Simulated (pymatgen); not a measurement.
# X-ray and neutron powder patterns of NaTi₂P₃O₁₂

NaTi₂P₃O₁₂ (space group R3̄c, No. 167), a = 8.485 Å and c = 21.799 Å. The two patterns below are simulations from the same structure, for X-rays of 0.4592 Å and neutrons of 1.622 Å (without magnetic scattering). The axis d doesn’t depend on the wavelength, so lines of the same planes stand at the same place.

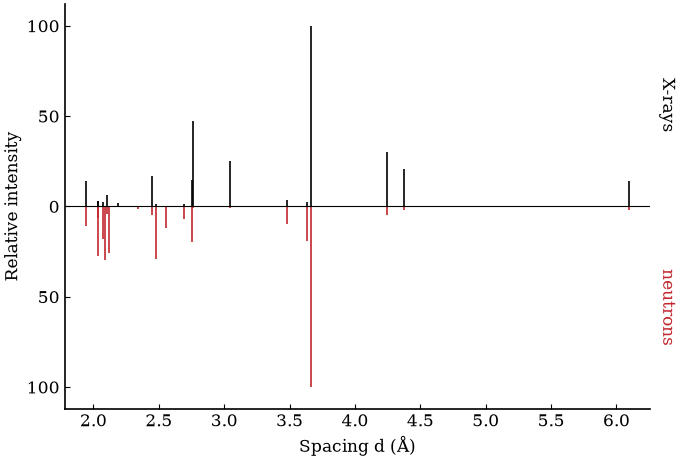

(113), at d = 3.664 Å, is the strongest line with both in the range shown. (214) goes from 1 % with X-rays to 29 % with neutrons. (116) goes from 47 % with X-rays to 1 % with neutrons. X-rays scatter from electrons, so Ti with 22 of them outweighs O with 8, and the atoms' scattering falls off towards small d. Neutrons scatter from nuclei, without such a fall-off, and with scattering lengths that have nothing to do with the number of electrons: −3.4 fm for Ti, 5.1 fm for P, 3.6 fm for Na and 5.8 fm for O. The negative sign of Ti means a phase opposite to that of the other nuclei. The X-ray pattern was computed with B factors of 0.3 to 0.5 Å², the neutron pattern with B factors of 1.1 to 2.0 Å². Both patterns are scaled to their strongest line in the range shown; lines under about 1 % are missing.

Wall times of the underlying runs (pymatgen, NaTi2P3O12), all on 1 thread of Arm Neoverse N1, shared host:

| run | wall time |
| --- | --- |
| X-ray powder pattern | 2.4 s |
| neutron powder pattern | 2.5 s |
